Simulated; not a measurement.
# CsFeO₂: how its magnetic order melts

CsFeO₂ in the cubic space group Fd3̄m; a = 8.601 Å. Exchange couplings were computed with PBEsol+U (a plane-wave cutoff of 420 eV and 6 × 6 × 6 k-points), with U = 4.5 eV on Fe d, in the antiferromagnetic state. A classical Heisenberg model with these couplings (pairs out to 3.7 Å, 432 spins in a periodic cell) was then sampled by Monte Carlo. The order parameter is 1 when all spins follow the pattern of the state that the couplings come from.

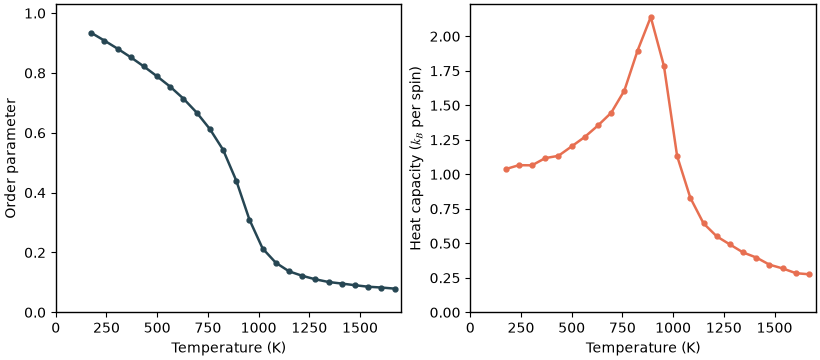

**Read the transition temperature off the plots.** The heat capacity is highest at 890 K, and the order parameter falls through one half at 852 K.

**Mean-field theory with the same couplings gives 1452 K. How far is that from the simulation, and why?** It lies 63 % above the peak. Mean-field theory leaves out fluctuations; the small cell also moves the peak down by a few per cent.

This is the order of the calculation; it isn't set against experiment here. The cell is a computed one from the Materials Project, not a measured one.

Run time: 48 s on 4 threads of AMD EPYC 9R45 (Zen 5), shared host (SCF, exchange couplings and bands, from a saved state, PBEsol+U, spin-polarised, CsFeO2, 8 atoms, k-mesh 6×6×6, cutoff 420 eV). The earlier runs whose files it reads are not counted.
